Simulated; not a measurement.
# Rb vacancy in Rb₂PtF₆: how the atoms around it move

A Rb vacancy in Rb₂PtF₆, a crystal with space group P3̄m1: charge state +1, in a supercell of 53 atoms whose total spin moment was set to 2 μB. The atoms were relaxed with PBEsol.

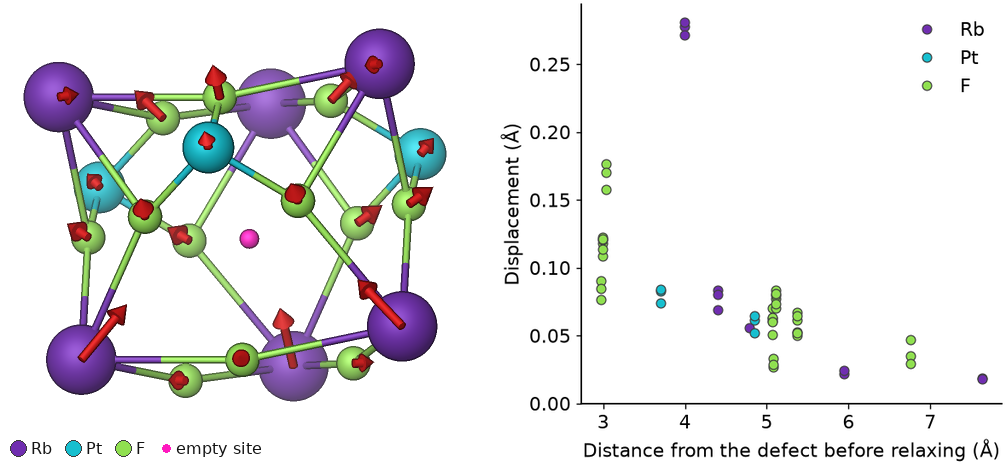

Left: the surroundings of the defect before relaxing, with arrows 5 times as long as the displacements. Right: how far each atom moves.

The nearest neighbours of the empty site are twelve F. Their distance from it grows from 3.00 to 3.10 Å on average. The largest displacement is 0.28 Å; beyond 4.8 Å, half the shortest distance between a defect and its periodic image, no atom moves by more than 0.09 Å.

Run time: 3.3 min on 4 threads of Arm Neoverse V2, shared host (relaxation of atoms, PBEsol, spin-polarised, Rb11Pt6F36, 53 atoms, charge +1, k-mesh 1×1×1, cutoff 420 eV).
